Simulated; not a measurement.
# Structure of LaSb

LaSb (space group Fm3̄m, No. 225), a = 6.402 Å. The picture shows the structure after relaxing cell and atoms with LDA.

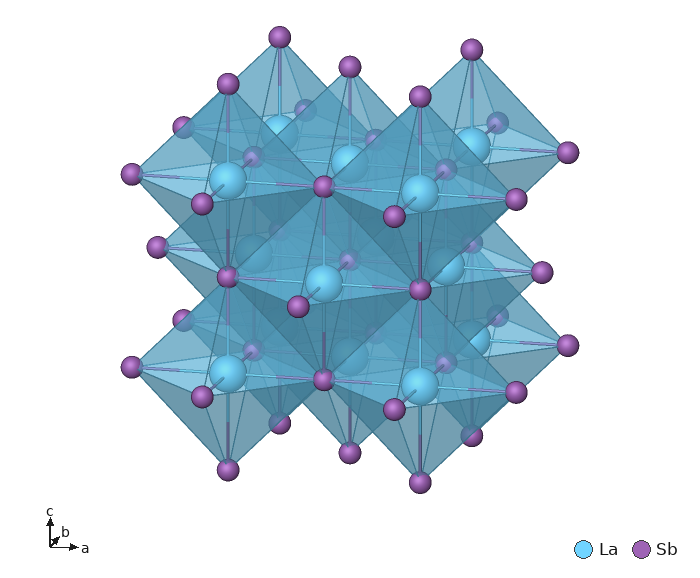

The La atoms sit inside the shaded polyhedra. The frame is the conventional cell. Atoms beyond the cell are drawn where they complete the neighbours of those inside.

Around each La lie six Sb, at the corners of a regular octahedron, 3.20 Å away. The LaSb₆ octahedra share edges and corners with one another. Each Sb is bound to six La. Taken together, the bonds run through the whole crystal in three dimensions.

The conventional cell holds 4 formula units in 262.4 Å³, which makes a density of 6.60 g/cm³.

Measured cost: 15 s on 1 thread of Arm Neoverse V2, shared host (cell relaxation, LDA, LaSb, 2 atoms, k-mesh 10×10×10, cutoff 420 eV).
